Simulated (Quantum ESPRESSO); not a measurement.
# Sn K ELNES/XANES of SnP (Fm-3m) from DFT

What does one-electron theory with a core hole give for the Sn K edge of SnP (Fm-3m)?

Program: Quantum ESPRESSO 7.5. Level of theory: X-ray absorption near-edge structure, plane-wave PAW LDA, one-electron final states by a Lanczos continued fraction. Results are calculated unless marked as measured.

## Step 1: The starting structure

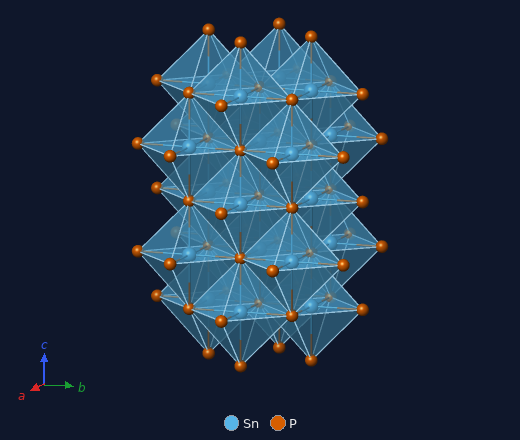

Start, viewed slightly off an axis; tin blue, phosphorus orange. 1×1×2 cells are drawn. This picture shows the conventional cell, with its axes. Some periodic images of atoms are drawn too.

## Step 2: Ground state of the crystal

The ground state comes first: it tells whether the system has a gap, which decides how the excited electron is treated.

Contents of scf.in:

```
&control
   calculation='scf', prefix='x', pseudo_dir='../pp', outdir='tmp', tprnfor=.true.
/
&system
   ibrav=0, nat=2, ntyp=2, nbnd=14
   ecutwfc=47, ecutrho=280
   occupations='smearing', smearing='mv', degauss=0.015
/
&electrons
   conv_thr=2.0e-08, electron_maxstep=120
   mixing_beta=0.5
/
ATOMIC_SPECIES
Sn3 1.0 Sn.lda-dn-kjpaw.UPF
P 1.0 P.lda-nl-kjpaw.UPF
CELL_PARAMETERS angstrom
  0.00000000 2.77933635 2.77933635
  2.77933635 0.00000000 2.77933635
  2.77933635 2.77933635 0.00000000
ATOMIC_POSITIONS crystal
Sn3  0.50000000 0.50000000 0.50000000
P    0.00000000 0.00000000 0.00000000
K_POINTS automatic
8 8 8 0 0 0
```

Contents of Sn.lda-dn-kjpaw.ld1.in:

```
&input
   title='Sn', zed=50., rel=1, iswitch=3, dft='PZ',
   config='[Kr] 5s2 5p2 4d10'
/
&inputp
   file_pseudopw='Sn.lda-dn-kjpaw.UPF', author='',
   lpaw=.true.,
   pseudotype=3,
   lloc=-1,
   rcloc=1.9,
   which_augfun='PSQ',
   rmatch_augfun_nc=.true.,
   nlcc=.true.,
   new_core_ps=.true.,
   rcore=1.2,
   tm=.true.,
   lgipaw_reconstruction=.true., use_paw_as_gipaw=.true.
/
6
5S  1  0  2.00  0.00  1.80  2.00  0.0
5S  1  0  0.00  3.00  1.80  2.00  0.0
5P  2  1  2.00  0.00  2.00  2.30  0.0
5P  2  1  0.00  6.00  2.00  2.30  0.0
4D  3  2 10.00  0.00  1.30  1.60  0.0
4D  3  2  0.00  4.50  1.30  1.60  0.0
```

Contents of P.lda-nl-kjpaw.ld1.in:

```
&input
   title='P', zed=15., rel=1, iswitch=3, dft='PZ',
   config='[Ne] 3s2 3p3 3d-1'
/
&inputp
   file_pseudopw='P.lda-nl-kjpaw.UPF', author='',
   lpaw=.true.,
   pseudotype=3,
   lloc=2,
   which_augfun='PSQ',
   rmatch_augfun_nc=.true.,
   nlcc=.true.,
   new_core_ps=.true.,
   rcore=1.5,
   tm=.true.,
   lgipaw_reconstruction=.true., use_paw_as_gipaw=.true.
/
5
3S  1  0  2.00  0.00  1.50  1.80  0.0
3S  1  0  0.00  6.00  1.50  1.80  0.0
3P  2  1  3.00  0.00  1.50  1.80  0.0
3P  2  1  0.00  3.00  1.50  1.80  0.0
3D  3  2  0.00  1.50  1.70  1.70  0.0
```

Launch:

```bash
> OMP_NUM_THREADS=1 mpirun --oversubscribe --bind-to none -np 4 pw.x -nk 4 -in scf.in > scf.out
```

Output:

```text
     [... banner and references ...]
using ibrav=0 with symmetry is DISCOURAGED, use correct ibrav instead

     G-vector sticks info
     --------------------

     Using Slab Decomposition

     bravais-lattice index     =            0
     lattice parameter (alat)  =       7.4277  a.u.
     unit-cell volume          =     289.7677 (a.u.)^3
     number of atoms/cell      =            2
     number of atomic types    =            2
     number of electrons       =        19.00
     number of Kohn-Sham states=           14
     kinetic-energy cutoff     =      47.0000  Ry
     charge density cutoff     =     280.0000  Ry
     scf convergence threshold =      2.0E-08
     mixing beta               =       0.5000
     number of iterations used =            8  plain     mixing
     Exchange-correlation= SLA  PZ   NOGX NOGC
                           (   1   1   0   0   0   0   0)

     celldm(1)=   7.427711  celldm(2)=   0.000000  celldm(3)=   0.000000
     celldm(4)=   0.000000  celldm(5)=   0.000000  celldm(6)=   0.000000

     crystal axes: (cart. coord. in units of alat)
               a(1) = (   0.000000   0.707107   0.707107 )
               a(2) = (   0.707107   0.000000   0.707107 )
               a(3) = (   0.707107   0.707107   0.000000 )

     reciprocal axes: (cart. coord. in units 2 pi/alat)
               b(1) = ( -0.707107  0.707107  0.707107 )
               b(2) = (  0.707107 -0.707107  0.707107 )
               b(3) = (  0.707107  0.707107 -0.707107 )

     PseudoPot. #1 for Sn:     Pseudo is Projector augmented-wave + core cor, Zval = 14.0

     ../pp/P.lda-nl-kjpaw.UPF
     Pseudo is Projector augmented-wave + core cor, Zval =  5.0
     Shape of augmentation charge: PSQ
     Using radial grid of 1147 points,  4 beta functions with:
                l(1) =   0
                l(2) =   0
                l(3) =   1
                l(4) =   1
     Q(r) pseudized with 0 coefficients

     atomic species   valence    mass     pseudopotential
     Sn3              14.00     1.00000     Sn( 1.00)
     P                 5.00     1.00000     P ( 1.00)

     48 Sym. Ops., with inversion, found

   Cartesian axes

     site n.     atom                  positions (alat units)
         1        Sn3    tau(   1) = (   0.7071068   0.7071068   0.7071068  )
         2        P      tau(   2) = (   0.0000000   0.0000000   0.0000000  )

     number of k points=    29  Marzari-Vanderbilt smearing, width (Ry)=  0.0150
                       cart. coord. in units 2pi/alat
        k(    1) = (   0.0000000   0.0000000   0.0000000), wk =   0.0039062
        k(    2) = (   0.0883883   0.0883883  -0.0883883), wk =   0.0312500
        k(    3) = (   0.1767767   0.1767767  -0.1767767), wk =   0.0312500
        k(    4) = (   0.2651650   0.2651650  -0.2651650), wk =   0.0312500
        k(    5) = (  -0.3535534  -0.3535534   0.3535534), wk =   0.0156250
[...]
k(   27) = (   0.0000000  -0.3535534   0.5303301), wk =   0.0937500
        k(   28) = (  -0.7071068   0.1767767  -0.0000000), wk =   0.0468750
        k(   29) = (  -0.7071068   0.3535534   0.0000000), wk =   0.0234375

     Dense  grid:    22995 G-vectors     FFT dimensions: (  40,  40,  40)

     Smooth grid:    12627 G-vectors     FFT dimensions: (  36,  36,  36)

     Initial potential from superposition of free atoms

     starting charge      18.9988, renormalised to      19.0000
     Starting wfcs are   13 randomized atomic wfcs +    1 random wfcs
     Checking if some PAW data can be deallocated...

     per-process dynamical memory:    27.0 Mb

     Self-consistent Calculation

     iteration #  1     ecut=    47.00 Ry     beta= 0.50
     Davidson diagonalization with overlap
     ethr =  1.00E-02,  avg # of iterations =  4.1

     Threshold (ethr) on eigenvalues was too large:
     Diagonalizing with lowered threshold

     Davidson diagonalization with overlap
[...]
ethr =  2.08E-09,  avg # of iterations =  3.2

     total energy              =    -484.61400861 Ry
     estimated scf accuracy    <       0.00000003 Ry

     iteration #  7     ecut=    47.00 Ry     beta= 0.50
     Davidson diagonalization with overlap
     ethr =  1.33E-10,  avg # of iterations =  2.3

     End of self-consistent calculation

          k = 0.0000 0.0000 0.0000 (  1591 PWs)   bands (ev):

   -11.4014 -11.4014 -11.3930 -11.3930 -11.3930  -3.1204   8.1168   8.7893
     8.7893   8.7893  15.8419  15.9280  15.9280  15.9280

          k = 0.0884 0.0884-0.0884 (  1555 PWs)   bands (ev):

   -11.4033 -11.4033 -11.3923 -11.3889 -11.3889  -2.9153   6.4121   8.8080
     8.8080  10.0971  14.6272  14.6272  14.6394  16.3341

          k = 0.1768 0.1768-0.1768 (  1573 PWs)   bands (ev):

   -11.4095 -11.4095 -11.3906 -11.3771 -11.3771  -2.3113   4.3270   8.8993
     8.8993  10.9354  13.0394  13.0394  13.5791  16.8421

          k = 0.2652 0.2652-0.2652 (  1585 PWs)   bands (ev):

   -11.4161 -11.4161 -11.3892 -11.3649 -11.3649  -1.3754   2.4165   9.0938
     9.0938  11.1004  11.8469  11.8469  12.9244  18.3574

          k =-0.3536-0.3536 0.3536 (  1568 PWs)   bands (ev):

   -11.4188 -11.4188 -11.3887 -11.3598 -11.3598  -0.6332   1.3360   9.2353
     9.2353  11.0888  11.3596  11.3596  12.7006  19.9037

          k = 0.1768 0.0000 0.0000 (  1555 PWs)   bands (ev):

[...]
k = 0.2652 0.0884-0.0884 (  1565 PWs)   bands (ev):

[...]
k = 0.3536 0.1768-0.1768 (  1575 PWs)   bands (ev):

[...]
k =-0.2652-0.4419 0.4419 (  1567 PWs)   bands (ev):

[...]
k =-0.1768-0.3536 0.3536 (  1574 PWs)   bands (ev):

[...]
k =-0.0884-0.2652 0.2652 (  1573 PWs)   bands (ev):

[...]
k = 0.0000-0.1768 0.1768 (  1564 PWs)   bands (ev):

[...]
k = 0.3536 0.0000 0.0000 (  1587 PWs)   bands (ev):

[...]
k = 0.4419 0.0884-0.0884 (  1576 PWs)   bands (ev):

[...]
k =-0.1768-0.5303 0.5303 (  1586 PWs)   bands (ev):

[...]
k = 0.0000-0.3536 0.3536 (  1564 PWs)   bands (ev):

[...]
k = 0.5303-0.0000 0.0000 (  1588 PWs)   bands (ev):

[...]
k = 0.0000-0.5303 0.5303 (  1580 PWs)   bands (ev):

[...]
k =-0.7071 0.0000 0.0000 (  1588 PWs)   bands (ev):

[...]
k = 0.3536 0.1768 0.0000 (  1576 PWs)   bands (ev):

[...]
k =-0.1768-0.3536 0.5303 (  1570 PWs)   bands (ev):

[...]
k =-0.1768-0.5303 0.7071 (  1577 PWs)   bands (ev):

[...]
k =-0.0884-0.4419 0.6187 (  1581 PWs)   bands (ev):

[...]
k = 0.0000-0.3536 0.5303 (  1576 PWs)   bands (ev):

   -11.4346 -11.4022 -11.3794 -11.3755 -11.3544  -0.1111   2.4726   5.2512
     6.5878  10.5914  12.1904  15.6229  15.7833  18.3079

          k =-0.7071 0.1768-0.0000 (  1588 PWs)   bands (ev):

   -11.4526 -11.4026 -11.3882 -11.3567 -11.3469   0.1309   3.5526   4.2224
     6.0016   8.4099  13.5870  15.2352  17.8645  18.0725

          k =-0.7071 0.3536 0.0000 (  1604 PWs)   bands (ev):

   -11.4415 -11.3973 -11.3800 -11.3800 -11.3469   0.3056   2.8504   4.9848
     4.9848  10.8357  12.4108  15.7454  15.7454  19.1560

     the Fermi energy is     9.9870 ev

!    total energy              =    -484.61400861 Ry
     total all-electron energy =    -13026.070048 Ry
     estimated scf accuracy    <          2.4E-09 Ry
     smearing contrib. (-TS)   =      -0.00003689 Ry
     internal energy E=F+TS    =    -484.61397172 Ry

     The total energy is F=E-TS. E is the sum of the following terms:
     one-electron contribution =     -50.90068170 Ry
     hartree contribution      =      39.76365478 Ry
     xc contribution           =     -51.74540044 Ry
     ewald contribution        =    -110.98402199 Ry
     one-center paw contrib.   =    -310.74752237 Ry

     convergence has been achieved in   7 iterations

     Forces acting on atoms (cartesian axes, Ry/au):

     atom    1 type  1   force =    -0.00000000    0.00000000    0.00000000
     atom    2 type  2   force =     0.00000000   -0.00000000    0.00000000

     Total force =     0.000000     Total SCF correction =     0.000000

     XML data file, charge density, pseudopotentials, collected wavefunctions

=------------------------------------------------------------------------------=
   JOB DONE.
=------------------------------------------------------------------------------=
```

Elapsed: 3.9 s, on 4 MPI ranks of Intel Xeon Platinum 8488C (Sapphire Rapids), shared host; peak memory 0.08 GiB.

Absorbing atoms carry a label of their own (element plus a letter or digit), as the spectrum program needs them as separate species.

The mesh shows no gap, so the system is treated as a metal and the core electron is put at the Fermi level (neutral cell).

## Step 3: Spectrum without a core hole, Sn atom 1

This cheap baseline ignores the attraction of the hole: it shows the absorber's empty states as they are in the ground state.

The absorber has 6 P at 2.78 Å (octahedral, site symmetry m-3m).

Contents of xspectra.in:

```
&input_xspectra
   calculation='xanes_dipole', edge='K'
   prefix='x', outdir='tmp', xiabs=1, xe0=9.987
   xonly_plot=.false., x_save_file='xanes.sav'
   xniter=3000, xcheck_conv=20, xerror=0.005
   xcoordcrys=.false., xepsilon(1)=1, xepsilon(2)=0, xepsilon(3)=0
/
&plot
   xnepoint=501, xemin=-10, xemax=70, terminator=.true., cut_occ_states=.true.
   xgamma=0.4
/
&pseudos
   filecore='../Sn.wfc'
/
&cut_occ
   cut_desmooth=0.1, cut_stepl=0.05, cut_stepu=0.05, cut_ierror=1e-5
/
7 7 7 0 0 0
```

Launch:

```bash
> OMP_NUM_THREADS=1 mpirun --oversubscribe --bind-to none -np 4 xspectra.x -nk 4 -in xspectra.in > xspectra.out
```

Output:

```text
     [... banner and references ...]
Reading input_file

     calculation: xanes_dipole

     xepsilon  [cartesian coordinates]:   1.000000   0.000000   0.000000

     xonly_plot: FALSE
        => complete calculation: Lanczos + spectrum plot

     filecore (core-wavefunction file): ../Sn.wfc

     main plot parameters:
        cut_occ_states: TRUE
        gamma_mode:  constant
        -> using xgamma [eV]:  0.40
        xemin [eV]: -10.00
        xemax [eV]:  70.00
        xnepoint:  501
        xe0 [eV]:   9.987000 (energy zero read in input file)

[...]
x_save_file name:
     ->  xanes.sav
     x_save_file version:  2

     ... End STEP 1 ...

     ... Begin STEP 2 ...

     The spectrum is calculated using the following parameters:
        xe0 [eV]:    9.9870
        the occupied states are elimintate from the spectrum
        xemin [eV]: -10.00
        xemax [eV]:  70.00
        xnepoint:  501
        constant broadening parameter [eV]:    0.400
        Core level energy [eV]: -0.2920E+05
         (from electron binding energy of neutral atoms in X-ray data booklet)

     Cross-section successfully written in xanes.dat

     ... End STEP 2 ...

                                END JOB XSpectra
```

The job ended after 20 s (4 MPI ranks; peak memory 0.08 GiB).

The core hole lives too briefly for so narrow a line (tabulated full width 8.5 eV). The run keeps xgamma small, and the tables are broadened afterwards: Lorentzian half width 4.25 eV (not a setting of the program: the run's 0.4 eV curve was folded afterwards with a further Lorentzian).

The Sn K spectrum, Sn atom 1, no core hole (energy from the energy zero of the input (xe0, at the border of filled and empty states); intensity scaled to a mean of 1 over the first 20 eV; folded afterwards to Lorentzian half width 4.25 eV; the points at xe0, where the cut of filled states can leave a spike, are interpolated):

```csv
E (eV),intensity
-2.0,0.43
-0.5,0.57
1.0,0.73
2.5,0.89
4.0,1.00
5.5,1.07
7.0,1.10
8.5,1.09
10.0,1.06
11.5,1.03
13.0,1.02
14.5,1.01
16.0,1.02
17.5,1.03
19.0,1.02
20.5,0.99
22.0,0.96
23.5,0.94
25.0,0.95
26.5,0.99
28.0,1.02
29.5,1.04
31.0,1.05
```

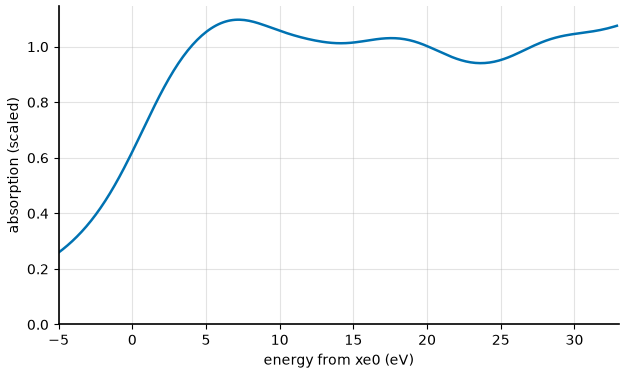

The Sn K edge, Sn atom 1, no core hole: main maxima at 7.3 and 17.5 eV.

Main maxima below 30 eV (height): 7.3 eV (1.10) and 17.5 eV (1.03). A K edge sees empty p states on the absorber.

## Step 4: Reference energy of the supercell

The photon energy needs a difference of total energies, so the cell and mesh of the coming hole run are first run without a hole.

Contents of scf.in:

```
&control
   calculation='scf', prefix='x', pseudo_dir='../pp', outdir='tmp', tprnfor=.true.
/
&system
   ibrav=0, nat=8, ntyp=2, nbnd=47
   ecutwfc=47, ecutrho=280
   occupations='smearing', smearing='mv', degauss=0.015
/
&electrons
   conv_thr=8.0e-08, electron_maxstep=120
   mixing_beta=0.5
/
ATOMIC_SPECIES
Sn 1.0 Sn.lda-dn-kjpaw.UPF
P 1.0 P.lda-nl-kjpaw.UPF
CELL_PARAMETERS angstrom
  0.00000000 0.00000000 5.55867269
  5.55867269 0.00000000 0.00000000
  0.00000000 5.55867269 0.00000000
ATOMIC_POSITIONS crystal
Sn   0.50000000 0.50000000 0.50000000
Sn   0.50000000 0.00000000 0.00000000
Sn   0.00000000 0.00000000 0.50000000
Sn   0.00000000 0.50000000 0.00000000
P    0.00000000 0.00000000 0.00000000
P    0.00000000 0.50000000 0.50000000
P    0.50000000 0.50000000 0.00000000
P    0.50000000 0.00000000 0.50000000
K_POINTS automatic
5 5 5 0 0 0
```

Launch:

```bash
> OMP_NUM_THREADS=1 mpirun --oversubscribe --bind-to none -np 4 pw.x -nk 4 -in scf.in > scf.out
```

Output:

```text
     [... banner and references ...]
[banner, memory and clock lines left out]
Found identity + (  0.0000  0.5000  0.5000) symmetry
     This is a supercell, fractional translations are disabled
     using ibrav=0 with symmetry is DISCOURAGED, use correct ibrav instead

     G-vector sticks info

     bravais-lattice index     =            0
     lattice parameter (alat)  =      10.5044  a.u.
     unit-cell volume          =    1159.0706 (a.u.)^3
[...]
atom    1 type  1   force =     0.00000000    0.00000000    0.00000000
     atom    2 type  1   force =     0.00000000    0.00000000    0.00000000
     atom    3 type  1   force =     0.00000000    0.00000000    0.00000000
[...]
atom    7 type  2   force =     0.00000000    0.00000000    0.00000000
     atom    8 type  2   force =     0.00000000    0.00000000    0.00000000

     Total force =     0.000000     Total SCF correction =     0.000000

     XML data file, charge density, pseudopotentials, collected wavefunctions
[key lines of the parts left out:]
!    total energy              =   -1938.45667989 Ry
the Fermi energy is    10.0571 ev
convergence has been achieved in   9 iterations
```

It took 15 s on 4 MPI ranks; peak memory 0.21 GiB; 59 s of CPU time.

Reference energy: -708914.855 eV with the cores included.

## Step 5: The atom with a core hole

The frozen core must hold the hole, so the absorber gets a data set of its own.

Contents of Sn.lda-dn-kjpaw-1sch.ld1.in:

```
&input
   title='Sn', zed=50., rel=1, iswitch=3, dft='PZ',
   config='1s1 2s2 2p6 3s2 3p6 3d10 4s2 4p6 5s2 5p3 4d10'
/
&inputp
   file_pseudopw='Sn.lda-dn-kjpaw-1sch.UPF', author='',
   lpaw=.true.,
   pseudotype=3,
   lloc=-1,
   rcloc=1.9,
   which_augfun='PSQ',
   rmatch_augfun_nc=.true.,
   nlcc=.true.,
   new_core_ps=.true.,
   rcore=1.2,
   tm=.true.,
   zval=15,
   lgipaw_reconstruction=.true., use_paw_as_gipaw=.true.
/
6
5S  1  0  2.00  0.00  1.80  2.00  0.0
5S  1  0  0.00  3.00  1.80  2.00  0.0
5P  2  1  3.00  0.00  2.00  2.30  0.0
5P  2  1  0.00  6.00  2.00  2.30  0.0
4D  3  2  10.00  0.00  1.30  1.60  0.0
4D  3  2  0.00  4.50  1.30  1.60  0.0
```

Launch:

```bash
> ld1.x < Sn.lda-dn-kjpaw-1sch.ld1.in > Sn.lda-dn-kjpaw-1sch.ld1.out
```

Output:

```text
     [... banner and references ...]
PAW data will be used for GIPAW calculation
     --------------------------- All-electron run ----------------------------

     Sn
     scalar relativistic calculation

     atomic number is 50.00
     dft =PZ   lsd =0 sic =0 latt =0  beta=0.20 tr2=1.0E-14
     Exchange-correlation= PZ
                           (   1   1   0   0   0   0   0)
     mesh =1243 r(mesh) = 100.78374 a.u. xmin = -7.00 dx = 0.01250
     1 Ry =  13.60569312 eV, c = 137.03599908

     n l     nl                  e(Ry)          e(Ha)          e(eV)
     1 0     1S 1( 1.00)     -2178.3538     -1089.1769    -29638.0132
     2 0     2S 1( 2.00)      -334.3177      -167.1588     -4548.6235
     2 1     2P 1( 6.00)      -303.5703      -151.7852     -4130.2848
[...]
3 2     3D 1(10.00)       -38.0308       -19.0154      -517.4355
[...]
4 2     4D 1(10.00)        -2.4850        -1.2425       -33.8096

     final scf error:  5.2E-15 reached in  44 iterations

     Etot =  -10190.892875 Ry,   -5095.446438 Ha, -138654.161107 eV

     Ekin =   10562.472968 Ry,    5281.236484 Ha,  143709.765817 eV
     Encl =  -25145.689150 Ry,  -12572.844575 Ha, -342124.529940 eV
     Eh   =    4680.620857 Ry,    2340.310429 Ha,   63683.091009 eV
     Exc  =    -288.297550 Ry,    -144.148775 Ha,   -3922.487994 eV

     normalization and overlap integrals

     s(1S/1S) =  1.000000  <r> =   0.0289  <r2> =    0.0011  r(max) =   0.0188
     s(1S/2S) = -0.013463
     s(1S/3S) = -0.005650
     s(1S/4S) = -0.002550
[...]
s(2S/2S) =  1.000000  <r> =   0.1238  <r2> =    0.0181  r(max) =   0.1054
[...]
s(2P/2P) =  1.000000  <r> =   0.1074  <r2> =    0.0141  r(max) =   0.0832
[...]
Encl =  -25145.689150 Ry,  -12572.844575 Ha, -342124.529940 eV
     Eh   =    4680.620857 Ry,    2340.310429 Ha,   63683.091009 eV
     Exc  =    -288.297550 Ry,    -144.148775 Ha,   -3922.487994 eV

     normalization and overlap integrals

[...]
s(3S/5S) = -0.000336
[...]
s(3P/5P) = -0.000227
     s(3D/3D) =  1.000000  <r> =   0.3054  <r2> =    0.1106  r(max) =   0.2436
     s(3D/4D) = -0.000575
     s(4S/4S) =  1.000000  <r> =   0.7959  <r2> =    0.7170  r(max) =   0.7229
     s(4S/5S) = -0.000211
     s(4P/4P) =  1.000000  <r> =   0.8533  <r2> =    0.8320  r(max) =   0.7599
     s(4P/5P) = -0.000141
     s(5S/5S) =  1.000000  <r> =   2.2326  <r2> =    5.6810  r(max) =   1.8926
     s(5P/5P) =  1.000000  <r> =   2.9023  <r2> =    9.8115  r(max) =   2.3408
     s(4D/4D) =  1.000000  <r> =   1.0300  <r2> =    1.2551  r(max) =   0.8504

     ------------------------ End of All-electron run ------------------------

     ---------------------- Testing the pseudopotential ----------------------

     Sn
     scalar relativistic calculation

     atomic number is 50.00   valence charge is 15.00
     dft = SLA  PZ   NOGX NOGC   lsd =0 sic =0 latt =0  beta=0.20 tr2=1.0E-14
     mesh =1243 r(mesh) = 100.78374 xmin = -7.00 dx = 0.01250

     n l     nl             e AE (Ry)        e PS (Ry)    De AE-PS (Ry)
     1 0     5S   1( 2.00)       -0.94713       -0.94713        0.00000
     2 1     5P   1( 3.00)       -0.36885       -0.36886        0.00000
     3 2     4D   1(10.00)       -2.48496       -2.48496        0.00000

     eps = 5.3E-15  iter =  3

     Etot =  -10190.892875 Ry,   -5095.446438 Ha, -138654.161107 eV
     Etotps =  -423.811402 Ry,    -211.905701 Ha,   -5766.247881 eV

     Ekin =     296.539723 Ry,     148.269862 Ha,    4034.628475 eV
     Encl =    -572.611841 Ry,    -286.305921 Ha,   -7790.780992 eV
     Ehrt =     140.558260 Ry,      70.279130 Ha,    1912.392556 eV
     Ecxc =    -288.297545 Ry,    -144.148772 Ha,   -3922.487920 eV
     (Ecc =     -23.285519 Ry,     -11.642759 Ha,    -316.815619 eV)

     ---------------------- End of pseudopotential test ----------------------
```

Elapsed: 0.95 s, on 1 MPI rank; peak memory 0.13 GiB.

Removing the core electron and adding it to the valence shell costs the free atom 29290.9 eV.

[end of part 1 of 3]

[Banner, clock and machine lines of the logs are left out without a mark of their own.]

[Logs are printed without paths, hosts, clocks, repeated set-up lines and the standing remarks that a program may print on its own settings, such as how far it seeks lower states.]

[Hosts, paths, dates, database ids (printed as entryN), source tags and the programs' standing remarks are cut or masked in the printed files.]

[Lists of maxima count a maximum above −3 eV only where it reaches 4 % of the highest in the window and stands out from its surroundings by 2 % of it (1.5 % where it reaches 55 %); shoulders and weaker maxima are passed over, and of the rest the first, up to two pre-edge ones and the few strongest are named.]
